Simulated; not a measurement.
# V_F in LiF (Fm-3m): charge-transition levels and formation energies

Aim: at which Fermi levels does V_F in LiF (Fm-3m) change its charge? The model is a cell of 54 host atoms with 1 F taken out.

Program: an electronic-structure code. Level of theory: place-levels on PBEsol runs: charge-transition levels and formation energies with image-charge correction and potential alignment at the atomic sites; PAW set soft_1. Results are calculated unless marked as measured.

## 1. Set-up

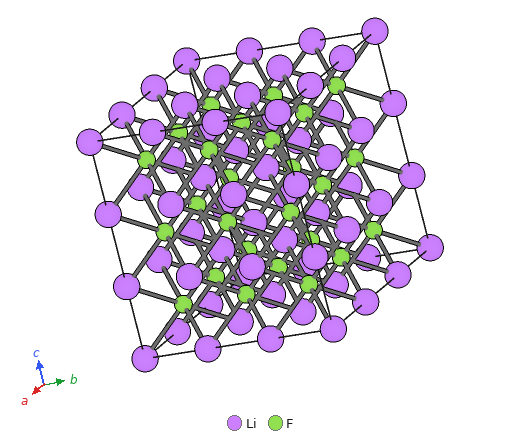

The starting structure, seen slightly off an axis (lithium purple, fluorine green). Bonds to atoms that aren't drawn are left out. Some periodic images of atoms are drawn too.

The cell holds 53 atoms: 27 Li and 26 F. Cell: a = 8.244 Å, b = 8.244 Å, c = 8.244 Å, α = 60.0°, β = 60.0°, γ = 60.0°. It derives from LiF (space group Fm-3m). Nearest the centre at fractional (0.500, 0.500, 0.500): Li46 at 1.94 Å, Li50 at 1.94 Å, Li34 at 1.94 Å, Li28 at 1.94 Å, Li44 at 1.94 Å, Li32 at 1.94 Å, F10 at 2.75 Å, F22 at 2.75 Å.

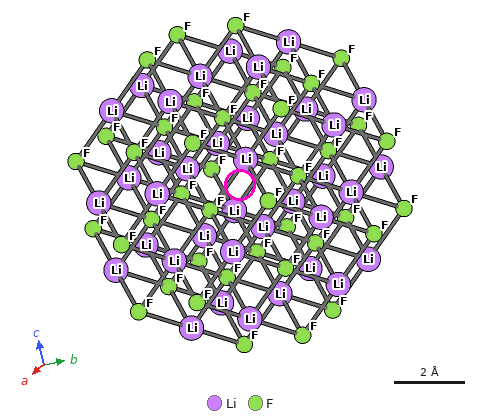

The atoms within 5 Å of the centre. A ring marks the centre wherever it is empty.

Screening for the image-charge correction: ε∞ = 2.09, ε0 = 9.46, from a response run on this crystal (DFPT, PBEsol) at that run's own cell.

The relaxed host is scaled by −3.0 % along all axes; the dielectric constants are those of the unstrained host.

The cell's shortest repeat is 8.2 Å.

## 2. The runs of each charge state

Levels follow from differences of total energies between charge states, each relaxed by itself.

Each atom starts 0.05 Å or so off its site in a random direction: a symmetric start keeps its symmetry, and would miss off-centre moves and Jahn–Teller distortions. Forces are taken at one point at (¼, ¼, ¼). The cell holds 1 electron more than the neutral one, with a uniform background that keeps it neutral on the whole.

The sampling was tested on the host first: at the k-points planned (1x1x1 shifted 0.25 0.25 0.25) its energy lies 0.007 eV an atom from the dense-mesh value, under the bound of 0.02 eV set for this test; that bounds the host's error, not the defect's.

One state's input; the others differ in charge, spin, start and seed, and in occupations where the table says so.

File qm1.relax/input.yaml:

```yaml
crystal:
  lattice:
    - [0.0, 5.82958511, 5.82958511]
    - [5.82958511, 0.0, 5.82958511]
    - [5.82958511, 5.82958511, 0.0]
  atoms:
    - { symbol: Li, position: [0.0, 0.0, 0.0] }
    - { symbol: F, position: [0.16666667, 0.16666667, 0.16666667] }
[... 6 atom lines left out ...]
    - { symbol: Li, position: [0.0, 0.33333333, 0.33333333] }
    - { symbol: F, position: [0.16666667, 0.5, 0.5] }
[... 1 atom line left out ...]
    - { symbol: F, position: [0.16666667, 0.5, 0.83333333] }
[... 3 atom lines left out ...]
    - { symbol: F, position: [0.16666667, 0.83333333, 0.5] }
[... 4 atom lines left out ...]
    - { symbol: Li, position: [0.33333333, 0.0, 0.33333333] }
    - { symbol: F, position: [0.5, 0.16666667, 0.5] }
[... 1 atom line left out ...]
    - { symbol: F, position: [0.5, 0.16666667, 0.83333333] }
[... 1 atom line left out ...]
    - { symbol: F, position: [0.5, 0.5, 0.16666667] }
[... 1 atom line left out ...]
    - { symbol: Li, position: [0.33333333, 0.33333333, 0.66666667] }
    - { symbol: F, position: [0.5, 0.5, 0.83333333] }
[... 1 atom line left out ...]
    - { symbol: F, position: [0.5, 0.83333333, 0.16666667] }
    - { symbol: Li, position: [0.33333333, 0.66666667, 0.33333333] }
    - { symbol: F, position: [0.5, 0.83333333, 0.5] }
    - { symbol: Li, position: [0.33333333, 0.66666667, 0.66666667] }
[... 4 atom lines left out ...]
    - { symbol: F, position: [0.83333333, 0.16666667, 0.5] }
[... 3 atom lines left out ...]
    - { symbol: F, position: [0.83333333, 0.5, 0.16666667] }
    - { symbol: Li, position: [0.66666667, 0.33333333, 0.33333333] }
    - { symbol: F, position: [0.83333333, 0.5, 0.5] }
    - { symbol: Li, position: [0.66666667, 0.33333333, 0.66666667] }
[... 3 atom lines left out ...]
    - { symbol: Li, position: [0.66666667, 0.66666667, 0.33333333] }
[... 2 atom lines left out ...]
    - { symbol: F, position: [0.83333333, 0.83333333, 0.83333333] }
  host:
    repeats: [3, 3, 3]
    atoms:
      - { symbol: Li, position: [0.0, 0.0, 0.0] }
      - { symbol: F, position: [0.5, 0.5, 0.5] }
total_charge: -1
basis:
  ecutwfc: 420
  xc_grid: 2
hamiltonian:
  xc: pbesol
  pseudopotentials: { kind: paw, paw: { folder: soft_1 }, xc_functional: pbe }
kpoints:
  mp_grid: { grid: [1, 1, 1], shift: [0.25, 0.25, 0.25] }
scf:
  occupations: { method: fixed }
  max_iter: 60
output:
  forces: true
  charged_corrections:
    epsilon: 2.09
    static_epsilon: 9.46
    defect_position: [0.5, 0.5, 0.5]
relax:
  f_tol: 0.02
  max_steps: 80
  random_displacement: { amplitude: 0.05, seed: 5730 }
checkpoint:
  write: "../qm1.relax.run"
  compress: false
  write_wavefunctions: true
  write_every: 100000
```

Launch:

```bash
$ dft run input.yaml --threads 4 --pin off --max-ram 7536MiB --backend cpu --events-out ev --progress --plain --runs-dir out
```

Defect states can disperse in a cell of this size, so the energy is taken again at a 2×2×2 shifted mesh, on the relaxed structure.

The run of this state that the levels use, under PBEsol:

File qm1.point/input.yaml:

```yaml
crystal:
  checkpoint: "../qm1.relax.run"
  host: checkpoint
total_charge: -1
basis:
  ecutwfc: 420
  xc_grid: 2
hamiltonian:
  xc: pbesol
  pseudopotentials: { kind: paw, paw: { folder: soft_1 }, xc_functional: pbe }
kpoints:
  mp_grid: { grid: [2, 2, 2], shift: [0.5, 0.5, 0.5] }
scf:
  occupations: { method: fermi_dirac, width: 0.01 }
  max_iter: 60
output:
  forces: true
  eigenvalues: true
  charged_corrections:
    epsilon: 2.09
    static_epsilon: 9.46
    defect_position: [0.5, 0.5, 0.5]
  eigenstates: { localisation: true }
  populations: true
  band_densities: [{ bands: [v1, v1] }, { bands: [c1, c1] }]
  write_density: true
  write_potential: true
  volumetric_format: npy
checkpoint:
  read: "../qm1.relax.run"
  write: "../qm1.point.run"
  compress: false
  write_wavefunctions: false
  write_every: 100000
```

Relaxations under PBEsol at one point at (¼, ¼, ¼); times on 4 threads of AMD EPYC 9R14 (Zen 4), shared host:

```csv
charge,moment (μB),occupations,outcome,steps,largest displacement against the far atoms (Å),time
−1,0,fixed,converged,4,0.10,9.4 s
0,1,fixed,converged,4,0.02,16 s
+1,0,fixed,converged,5,0.17,9.7 s
```

Single points under PBEsol at a 2×2×2 shifted mesh; times on 4 threads of AMD EPYC 9R14 (Zen 4), shared host:

```csv
charge,moment (μB),occupations,outcome,time
−1,0,fermi-dirac,converged,12 s
0,1,fermi-dirac,converged,26 s
+1,0,fermi-dirac,converged,13 s
```

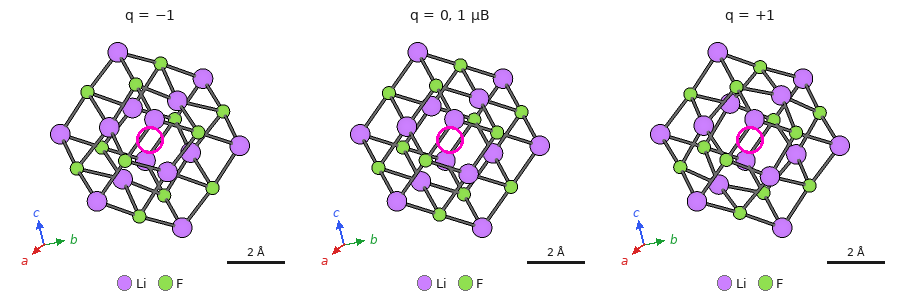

The structures near the centre after relaxation with PBEsol, by charge. A ring marks the centre wherever it is empty.

Distances (Å) from the ideal centre to the nearest atoms after relaxation with PBEsol:

```csv
charge,moment (μB),1.,2.,3.,4.,5.,6.
−1,0,Li 1.84,Li 1.84,Li 1.84,Li 1.84,Li 1.85,Li 1.85
0,1,Li 1.96,Li 1.96,Li 1.96,Li 1.96,Li 1.97,Li 1.97
+1,0,Li 2.11,Li 2.11,Li 2.11,Li 2.12,Li 2.12,Li 2.12
```

## 3. place-levels, PBEsol

A charged cell interacts with its images and the background, and its potential has another zero than the host's. place-levels removes the first by a point-charge model, screened by the static dielectric constant since the ions have relaxed around the charge, and the second by comparing potentials at atoms far from the defect.

The host is a run of the defect-free crystal in the same cutoffs, grids and k-points, so that basis and sampling errors cancel in part in the differences. The host is run in a cell of 2 atoms on a matching mesh. Its band edges are searched through the zone by a band path, so the gap is smaller than, or equal to, that on the mesh. Chemical potentials are energies per atom of F (F2 molecule), run with the same functional and cutoff.

File levels.point.yaml:

```yaml
host:
  run: host.point.run
states: [qm1.point.run, q0_M1.point.run, qp1.point.run]
geometry_from:
  qm1.point.run: qm1.relax.run
  q0_M1.point.run: q0_M1.relax.run
  qp1.point.run: qp1.relax.run
chemical_potentials:
  F:
    energy: -797.650638
    dataset: "<sha256 of the dataset>"
epsilon: 2.09
static_epsilon: 9.46
vertical:
  - { from: qm1.point.run, to: qm1.point_neutral.run }
  - { from: qp1.point.run, to: qp1.point_neutral.run }
```

Launch:

```bash
$ dft place-levels levels.point.yaml -- --threads 4 --pin off --max-ram 7536MiB
```

Numbers of over 12 decimals in the logs are rounded to 6 here.

Log:

```text
[... repeated set-up lines and file paths are left out, and long positions are rounded to six places ...]
(+1/0) 6.092 eV above the valence edge, 3.835 eV under the conduction edge
(0/-1) 7.809 eV above the valence edge, 2.117 eV under the conduction edge
formation energy of charge +1: +0.991 eV with the Fermi level at the valence edge
formation energy of charge 0: +7.082 eV with the Fermi level at the valence edge
formation energy of charge -1: +14.892 eV with the Fermi level at the valence edge
vertical -1 to 0: no energy, since no alignment is typed
  the change from vertical[0].from (qm1.point.run) to vertical[0].to (qm1.point_neutral.run): by its potential at epsilon 2.09 it stands at 0.501 0.500 0.500, with an rms radius of about 1.1 Å (0.6 0.6 0.6 Å across the planes of the cell's vectors); [...]
vertical +1 to 0: no energy, since no alignment is typed
  the change from vertical[1].from (qp1.point.run) to vertical[1].to (qp1.point_neutral.run): by its potential at epsilon 2.09 it stands at 0.499 0.500 0.501, with an rms radius of about 1.1 Å (0.6 0.6 0.6 Å across the planes of the cell's vectors); [...]
  edges by pbesol, gap 9.926 eV; the host is sampled to repeats of 16.49 Å
  the defect's cells are sampled to repeats of 16.49 Å, like sampling
  charge +1: -26379.4316 eV with its correction of +0.114 eV, at epsilon 9.46, aligned at sites: -0.1856 eV, mean over 21 atomic sites at or beyond 4.12 Å from the defect at [0.5000, 0.5000, 0.5000], with +0.000000 for the charge's moments and without [...]
  charge 0: +0.000 eV for its dipole among its images, +0.000 omitted
  charge -1: -26361.9619 eV with its correction of +0.554 eV, at epsilon 9.46, aligned at sites: -0.2542 eV, mean over 21 atomic sites at or beyond 4.12 Å from the defect at [0.5000, 0.5000, 0.5000], with +0.000000 for the charge's moments and without [...]
  of states[2] (qp1.point.run): its alignment with the host at atomic sites is doubtful: the cell is too small to show whether the defect's potential has decayed: take a larger one
  of states[1] (q0_M1.point.run): its alignment with the host at atomic sites is doubtful: the cell is too small to show whether the defect's potential has decayed: take a larger one
  of states[0] (qm1.point.run): its alignment with the host at atomic sites is doubtful: the cell is too small to show whether the defect's potential has decayed: take a larger one
```

Wall time 0.3 s (4 threads of AMD EPYC 9R14 (Zen 4), shared host).

Levels between the charges placed, in eV above the valence top:

```csv
,gap (eV),(+1/0),(0/−1)
PBEsol,9.93,6.09,7.81
```

Corrections by state:

```csv
charge,moment (μB),image terms and alignment (eV),band filling (eV),ε used,"over the lowest of its charge, as the program ranks them, band filling apart (eV)"
+1,0.0,0.114,-,9.46,0.000
0,1.0,0.000,-,-,0.000
−1,0.0,0.554,-,9.46,0.000
```

The charged structures listed were also run neutral, and place-levels reads from each pair, by the potential or the spins, how wide the charge is by which they differ; that can be the carrier of either run.

```csv
charge,rms radius (Å),spread where it is widest against the cell (Å),wide from (Å),reading
+1,1.1,0.64,1.17,narrow
−1,1.1,0.64,1.17,narrow
```

The neutral runs of these pairs need not share the spin of the lowest neutral state, and very wide values only mean spread over the cell.

From the program's caveats on the states, each cut to its opening words:

- charge +1, 0 (1 μB), −1: its alignment with the host at atomic sites is doubtful: the cell is too small to show whether the defect's potential has decayed: take a larger one

The host's formation energy from the elements is -2.941 eV per atom at this strain; it sets how far the chemical potentials can move.

Limit set by the element alone; other compounds of these elements are not counted. Chemical potentials from the elements' reference states: F 0.00 eV, Li -5.88 eV. Formation energies (F-rich), with the Fermi level at the valence top and at the conduction bottom (gap 9.93 eV):

```csv
charge,at valence top (eV),at conduction bottom (eV),correction included (eV)
+1,0.99,10.92,0.11
0,7.08,7.08,0.00
−1,14.89,4.97,0.55
```

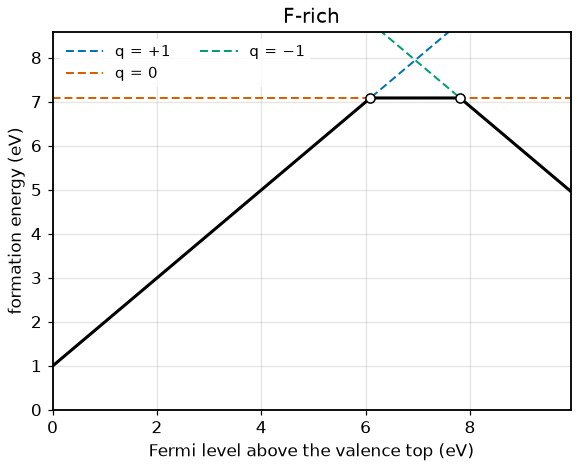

Formation energy against Fermi level; the thick line follows the lowest charge state and circles mark the transition levels.

Limit set by the element alone; other compounds of these elements are not counted. Chemical potentials from the elements' reference states: Li 0.00 eV, F -5.88 eV. Formation energy by charge state (Li-rich; gap 9.93 eV):

```csv
charge,at valence top (eV),at conduction bottom (eV),correction included (eV)
+1,-4.89,5.04,0.11
0,1.20,1.20,0.00
−1,9.01,-0.92,0.55
```

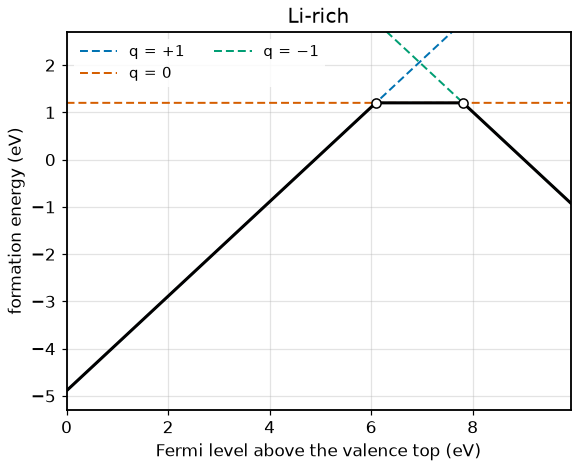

Formation energy against Fermi level; the thick line follows the lowest charge state and circles mark the transition levels.

Charge transition levels, in eV, zero at the valence-band top of the host:

```csv
,conduction bottom,valence top
V_F,9.93,0.00
```

```csv
,level,energy (eV)
V_F,(+1/0),6.09
V_F,(0/−1),7.81
```

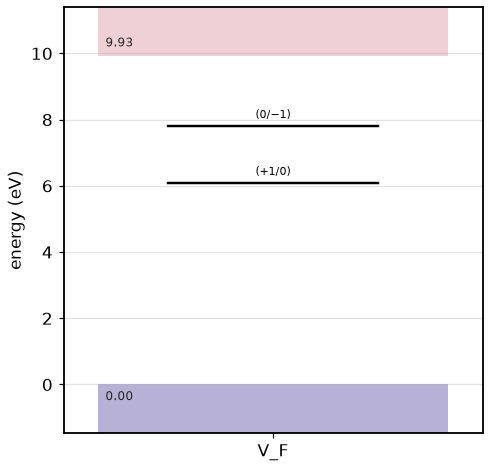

Charge transition levels. Shaded: valence and conduction bands.

## 4. The same at the relaxations' own k-points

The relaxations' own energies give the levels at their sampling, for comparison.

File levels.relax_mesh.yaml:

```yaml
host:
  run: host.relax.run
states: [qm1.relax.run, q0_M1.relax.run, qp1.relax.run]
chemical_potentials:
  F:
    energy: -797.650638
    dataset: "<sha256 of the dataset>"
```

Launch:

```bash
$ dft place-levels levels.relax_mesh.yaml -- --threads 4 --pin off --max-ram 7536MiB
```

Log:

```text
(+1/0) 6.001 eV above the valence edge, 3.916 eV under the conduction edge
(0/-1) 7.702 eV above the valence edge, 2.215 eV under the conduction edge
formation energy of charge +1: +0.977 eV with the Fermi level at the valence edge
formation energy of charge 0: +6.978 eV with the Fermi level at the valence edge
formation energy of charge -1: +14.680 eV with the Fermi level at the valence edge
  edges by pbesol, gap 9.917 eV; the host is sampled to repeats of 8.24 Å
[... the lines on each state left out ...]
```

Run time: 0.11 s. Hardware: 4 threads.

Levels between neighbouring charges, in eV above the valence top:

```csv
,gap (eV),(+1/0),(0/−1)
"one point at (¼, ¼, ¼)",9.92,6.00,7.70
a 2×2×2 shifted mesh,9.93,6.09,7.81
```

Going from one point at (¼, ¼, ¼) to a 2×2×2 shifted mesh moves the levels that carry no band-filling term by up to 0.11 eV and formation energies against the elements by up to 0.21 eV.

## 5. What came out

```json
{
  "gap of the host": "9.93 eV (PBEsol)",
  "level (plus 1/0)": "6.09 eV above the valence top",
  "level (0/minus 1)": "7.81 eV above the valence top",
  "lowest of the charges placed, just above the valence top (0.02 eV)": "+1",
  "lowest of the charges placed, just below the conduction bottom (0.02 eV)": "−1",
  "lowest formation energy at mid-gap of the charges run, F-rich": "5.95 eV",
  "lowest formation energy at mid-gap of the charges run, Li-rich": "0.07 eV"
}
```

In words: Of the charges placed (−1, 0 and +1), the lowest changes at 6.09 eV (+1/0) and 7.81 eV (0/−1) above the valence top, in a gap of 9.93 eV. Charges above +1 and below −1 were not placed, so these runs say nothing of levels that involve them. States placed: +1 at 0 μB; 0 at 1 μB; −1 at 0 μB. Other spin states or structures, where not listed, weren't placed. Going from one point at (¼, ¼, ¼) to a 2×2×2 shifted mesh moves the levels that carry no band-filling term by up to 0.11 eV and formation energies against the elements by up to 0.21 eV. The program doubts the alignment of potentials for at least one state, a sign that the cell is small. What this leaves open: the images are only 8.2 Å apart; PBEsol makes the gap too small and tends to spread out bound carriers; where a gas molecule sets a chemical potential or the host's formation energy, its binding is uncorrected.

[Logs are printed without paths, hosts, clocks, repeated set-up lines and the standing remarks that a program may print on its own settings, such as how far it seeks lower states.]

[Hosts, paths, dates, database ids (printed as entryN), source tags and the programs' standing remarks are cut or masked in the printed files.]

[Where a table of states has a column of steps, it counts the stored structures, which are thinned; the runs took as many ionic steps or more.]

[A defect's name tells the site on which it was built; relaxed atoms can leave that site.]

[For some hosts the program warned that the k-mesh of the response run may be too coarse for force constants and the static dielectric constant; such warnings are not shown here.]
